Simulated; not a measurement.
# The substitutional impurity Ni_Si in SiO2 (P3_121) at charge −2, part 2 of 2

One charge state (−2) of a substitutional impurity in SiO2 (P3_121), run in a cell of 72 host atoms with 1 Si taken out and 1 Ni put in.

Plane-wave PAW DFT, r2SCAN; relaxation and single points of a defect supercell at fixed charge in a uniform background.

So far: The starting structure; Relaxation, r2SCAN.

## (2) Relaxation, r2SCAN (continued)

Level of this step: plane-wave PAW DFT, r2SCAN; relaxation of all atoms of a defect supercell at fixed charge in a uniform background; PAW set soft_1.

Step by step:

| step | energy less that of the first step (eV) | largest force component (eV/Å) |
| --- | --- | --- |
| 1 | 0.0000 | 8.7654 |
| 2 | -4.1823 | 4.7835 |
| 3 | -6.9281 | 1.2545 |
| 4 | -7.5452 | 0.5219 |
| 5 | -7.7606 | 0.4662 |
| 6 | -7.8893 | 0.4633 |
| 7 | -8.0539 | 0.3752 |
| 8 | -8.1188 | 0.3848 |
| 9 | -8.1573 | 0.2564 |
| 10 | -8.1507 | 0.2781 |
| 11 | -8.1685 | 0.0522 |
| 12 | -8.1693 | 0.0107 |

Relaxation step 10 was tried and not accepted.

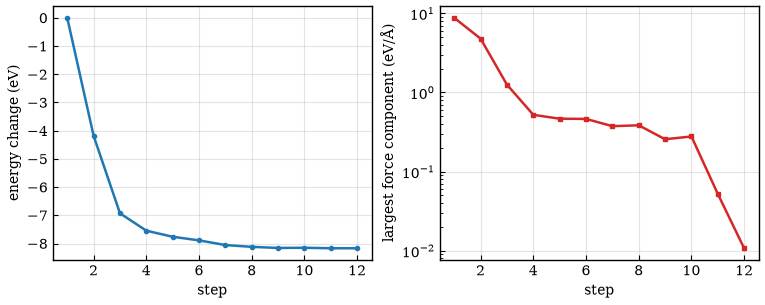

Energy and largest force along the relaxation.

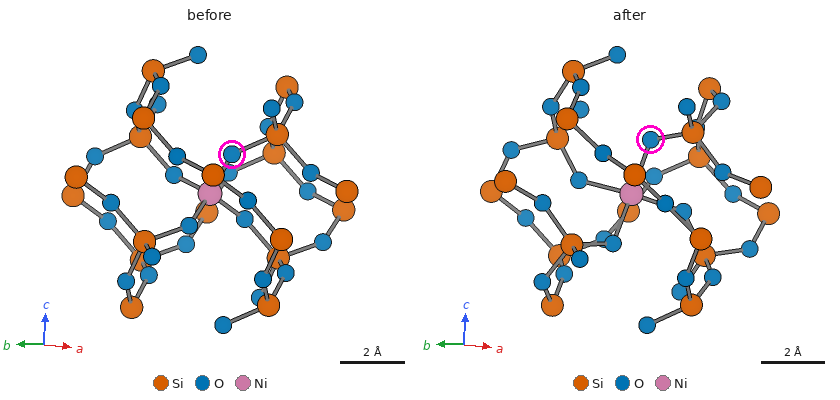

Before and after: the atoms that start within 5 Å of the centre. O16, which moves most, is ringed if it is among them.

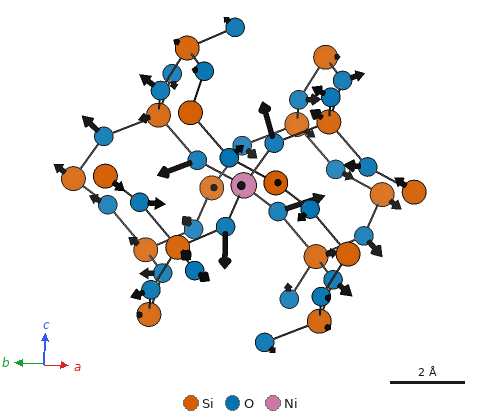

Displacements in the relaxation from the typed sites near the centre, exaggerated, the mean shift taken out; the longest in the cell stands for 0.71 Å.

The atoms that moved most (Å, from the sites as typed, ahead of the random displacement, the mean shift of all atoms taken out):

| atom | dx | dy | dz | length |
| --- | --- | --- | --- | --- |
| O16 | 0.144 | 0.442 | 0.533 | 0.708 |
| O4 | 0.311 | 0.346 | -0.533 | 0.707 |
| O9 | 0.356 | -0.477 | 0.224 | 0.636 |
| O14 | -0.587 | 0.071 | -0.223 | 0.632 |
| O40 | 0.265 | -0.021 | -0.221 | 0.346 |
| O34 | -0.149 | 0.219 | 0.221 | 0.345 |
| O8 | 0.220 | -0.066 | -0.162 | 0.281 |
| O15 | -0.168 | 0.157 | 0.159 | 0.279 |

The largest force component ends at 0.0107 eV/Å, within the tolerance of 0.02 eV/Å. The energy fell by 8.17 eV, counted from the randomly displaced start.

Neighbours of Ni10 at the end:

| atom | distance (Å) |
| --- | --- |
| O14 | 1.834 |
| O9 | 1.835 |
| O16 | 1.878 |
| O4 | 1.878 |
| Si12 | 3.015 |
| Si2 | 3.016 |
| Si38 | 3.118 |
| Si30 | 3.118 |

## (3) Single point

The relaxed structure is kept and the sampling changed to a 2×2×2 shifted mesh. This run also reports how far each state near the gap is spread.

The sampling is now a 2×2×2 shifted mesh.

qm2.point/input.yaml reads:

```yaml
crystal:
  checkpoint: "../qm2.relax_smeared.run"
  host: checkpoint
total_charge: -2
basis:
  ecutwfc: 500
  xc_grid: 2
hamiltonian:
  xc: r2scan
  pseudopotentials: { kind: paw, paw: { folder: soft_1 } }
kpoints:
  mp_grid: { grid: [2, 2, 2], shift: [0.5, 0.5, 0.5] }
scf:
  occupations: { method: fermi_dirac, width: 0.01 }
  max_iter: 80
output:
  forces: true
  eigenvalues: true
  charged_corrections:
    epsilon: [2.49, 2.49, 2.52]
    static_epsilon: [4.64, 4.64, 4.86]
    defect_position: [0.265514, 0.265514, 0.5]
  eigenstates: { localisation: true }
  populations: true
checkpoint:
  read: "../qm2.relax_smeared.run"
  write: "../qm2.point.run"
  compress: false
  write_wavefunctions: false
  write_every: 100000
```

Launch:

```bash
> dft run input.yaml --threads 4 --pin off --max-ram 15073MiB --backend cpu --events-out ev --progress --plain --runs-dir out
```

Numbers of over 12 decimals in the logs are rounded to 6 here.

Output:

```text
[...]
crystal.checkpoint: the structure is that of <dir>, a `relax` run, at its step 12: its result, under r2scan at a charge of -2 e; 72 atoms read, 0 with a starting moment; crystal.structure_sha256 for this input is
[...]
Crystal: 72 atoms, lattice volume = 908.797 Å³
Basis set: ecut = 500 eV, 23025 PW (Γ), exchange–correlation on 144×144×160 points (8 copies of the dense FFT grid, shifted against one another)
Bands: 272, of which v1, the nominal top of the filled ones, is band 200 counted from 1 (199 counted from 0)
Symmetry: 1 space group operations
[...]
k-points: 4 of 8 (time reversal used)
[...]
Stability of the state it starts from, as read at its close in the unpolarized treatment: not read negative (Ritz values of 1 − χ₀K, real part plus size of imaginary part, from 0.96 to 1.3, by its mixing steps under no symmetry)
[...]
SCF iter   5: F=-47909.027375 eV  HF=-47909.027375 eV  |F-HF|=1.15e-8  |Δ(HF+E_count)|=   2.24e-8  Δρ=2.50e-6  dr2=5.22e-8  dr2_τ=2.97e-9  ethr=2.50e-11  ⟨swp⟩=6.5  Hψ=4936  notcnv=0
SCF 1 converged in 5 iterations: F = -47909.027375 eV  dr2 = 5.22e-8
[...]
SCF converged after 5 iterations
Free energy (F): -47909.027375 eV
[...]
Internal energy: -47909.027375 eV  (E = F + TS)
E sigma→0 (E₀):  -47909.027375 eV
Fermi energy:    6.962699 eV
[...]
--- Forces (eV/Å), atoms counted from 1 ---
  atom   1  Si    -0.00537735    -0.00272808     0.00009863
  atom   2  Si    -0.00761260    -0.00440106     0.00143378
  [... 1 atom left out ...]
  atom   4  O      0.00931356    -0.01063785     0.01076096
  [... 4 atoms left out ...]
  atom   9  O      0.00855051    -0.00355810    -0.01029799
  atom  10  Ni     0.00214555    -0.00235938     0.00053389
  [... 1 atom left out ...]
  atom  12  Si     0.00072061    -0.00861391    -0.00266629
  [... 1 atom left out ...]
  atom  14  O     -0.01138149     0.01042049     0.01031132
  [... 1 atom left out ...]
  atom  16  O     -0.01094351     0.00049963    -0.00805906
  [... 13 atoms left out ...]
  atom  30  Si     0.00479939    -0.01033326    -0.00337800
  [... 1 atom left out ...]
  atom  32  O     -0.00181556     0.00164234     0.00069936
  [... 5 atoms left out ...]
  atom  38  Si    -0.00636796    -0.00435472     0.00193953
  [... 34 atoms left out ...]
  max |Σ_I F_I| component: 2.37e-3 eV/Å
[...]
F Makov-Payne    = n/a  (the rows are of the electrons' constant alone; dft place-levels tells what screens the charge)
[...]
--- Band table (eV) ---
[...]
[... further k-points left out ...]
--- Löwdin populations: 72 sites ---
  site symbol       q [e]
     0     Si      2.2097
     1     Si      2.2767
  [... 1 atom left out ...]
     3      O      6.8582
  [... 4 atoms left out ...]
     8      O      6.8517
     9     Ni     16.9940
  [... 1 atom left out ...]
    11     Si      2.2766
  [... 1 atom left out ...]
    13      O      6.8516
  [... 1 atom left out ...]
    15      O      6.8582
  [... 13 atoms left out ...]
    29     Si      2.2693
  [... 1 atom left out ...]
    31      O      6.7926
  [... 5 atoms left out ...]
    37     Si      2.2694
  [... 34 atoms left out ...]
  spilling = 0.013191 (of n_electrons = 400.000000)
```

It took 1.8 min on 4 threads of Arm Neoverse V1, shared host; peak memory 5.6 GiB; 7 min of CPU time.

Reading the cycles: dr2 is the Hartree energy of the density residual (eV), the measure of convergence; HF is the Harris–Foulkes estimate of the energy, which meets the free energy F at convergence.

Under r2SCAN at a 2×2×2 shifted mesh the largest force component on this structure is 0.01 eV/Å.

From eigenstates.tsv, first k-point; energies on the run's zero. The participation number counts the atoms that a state is spread over, of 72; bands count from 0.

| spin | band | energy (eV) | occupation | participation | largest share on | share |
| --- | --- | --- | --- | --- | --- | --- |
| both | 194 | 3.054 | 2.00 | 5.8 | O4 | 0.25 |
| both | 195 | 3.175 | 2.00 | 5.4 | O16 | 0.26 |
| both | 196 | 5.091 | 2.00 | 1.6 | Ni10 | 0.79 |
| both | 197 | 6.380 | 2.00 | 1.5 | Ni10 | 0.80 |
| both | 198 | 6.409 | 2.00 | 1.3 | Ni10 | 0.88 |
| both | 199 | 6.495 | 2.00 | 1.5 | Ni10 | 0.81 |
| both | 200 | 7.430 | 0.00 | 2.0 | Ni10 | 0.70 |
| both | 201 | 9.377 | 0.00 | 60.3 | O61 | 0.03 |
| both | 202 | 10.110 | 0.00 | 50.4 | O5 | 0.04 |
| both | 203 | 10.149 | 0.00 | 55.2 | O23 | 0.03 |
| both | 204 | 10.302 | 0.00 | 51.4 | O59 | 0.04 |

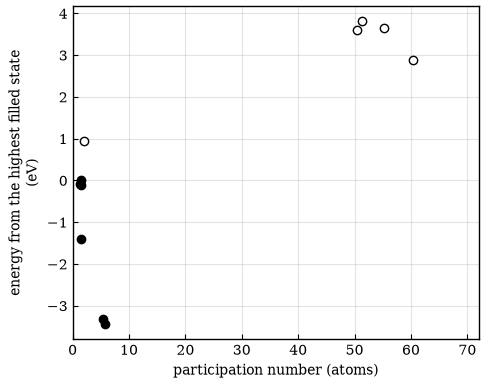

States next to the filling edge at the first k-point: energy against spread. Filled marks are occupied, open marks empty.

Under r2SCAN at the first k-point of a 2×2×2 shifted mesh, the highest filled state is spread over 1 of 72 atoms, and the lowest empty one, 0.94 eV above it, is spread over 2 of 72 atoms.

Löwdin populations of the atoms near the centre, and their excess over far atoms of the same element, which can also hold differences between inequivalent host sites (the log counts sites from 0):

| atom | distance from the centre (Å) | electrons | excess |
| --- | --- | --- | --- |
| Ni10 | 0.13 | 16.994 | - |
| O4 | 1.84 | 6.858 | 0.057 |
| O16 | 1.84 | 6.858 | 0.057 |
| O9 | 1.87 | 6.852 | 0.051 |
| O14 | 1.88 | 6.852 | 0.051 |
| Si12 | 2.95 | 2.277 | 0.063 |
| Si2 | 2.96 | 2.277 | 0.063 |
| Si38 | 3.15 | 2.269 | 0.056 |

From the caveats of place-levels on the r2SCAN run of this state at a 2×2×2 shifted mesh, each cut to its opening words:

- charge −2: it parts from the run that its charge is read beside by 2 carriers, of which the mean alone is read, by its potential at epsilon [2.49, 2.49, 2.52], taken for [...]
- charge −2: its alignment with the host at atomic sites is doubtful: the mean over the far sites moves by -0.1360 eV from their farther parts to their nearer, more than [...]
- charge −2: its displacements don't fall off away from the defect: farther atoms stand 0.11 Å off the host's places

## (4) What came out

| Item | Value |
| --- | --- |
| charge | −2 |
| total moment | none, the run has no spin polarisation |
| energy over the lowest state of this charge, uncorrected | 1.54 eV |
| energy gained in the first finished relaxation of this state as set up | 8.17 eV, from the randomly displaced start |
| largest displacement from the ideal sites | 0.71 Å |
| neighbours of Ni10 | O 1.83, O 1.83, O 1.88, O 1.88, Si 3.02, Si 3.02 Å |
| correction by place-levels, image charge and alignment (r2SCAN) | 1.48 eV |
| move of Ni10 off its site | 0.13 Å |
| highest filled state at the first k-point | spread over 1 of 72 atoms |
| lowest empty state at the first k-point | 0.94 eV above it, spread over 2 of 72 atoms |

**Reading.** At charge −2 the cell relaxes by 8.17 eV from its start (a figure that depends in part on that start) in its first finished relaxation; after the last one (r2SCAN) atoms stand up to 0.71 Å from the ideal sites; at the first k-point the highest filled state is spread over 1 of 72 atoms and the lowest empty one lies 0.94 eV above it. place-levels (r2SCAN) holds charge −2 at 2 μB (lowest) and 0 μB (1.54 eV over the lowest), and puts (−1/−2) at 4.72 eV above the valence top, with a gap of 6.60 eV. Another run of this charge, with another spin or start, lies 1.54 eV lower under r2SCAN at a 2×2×2 shifted mesh, so this is not the ground state. The energy fell by 8.169 eV from the randomly displaced start; against the sites as typed, O16 ends farthest off, by 0.71 Å, once the mean shift is taken out. Fixed occupations did not converge here, and a width of 0.01 eV did. Limits: r2SCAN makes the gap too small and tends to spread out bound carriers.

[Logs are printed without paths, hosts, clocks, repeated set-up lines and the standing remarks that a program may print on its own settings, such as how far it seeks lower states.]

[Hosts, paths, dates, database ids (printed as entryN), source tags and the programs' standing remarks are cut or masked in the printed files.]

[A defect's name tells the site on which it was built; relaxed atoms can leave that site.]

[For some hosts the program warned that the k-mesh of the response run may be too coarse for force constants and the static dielectric constant; such warnings are not shown here.]
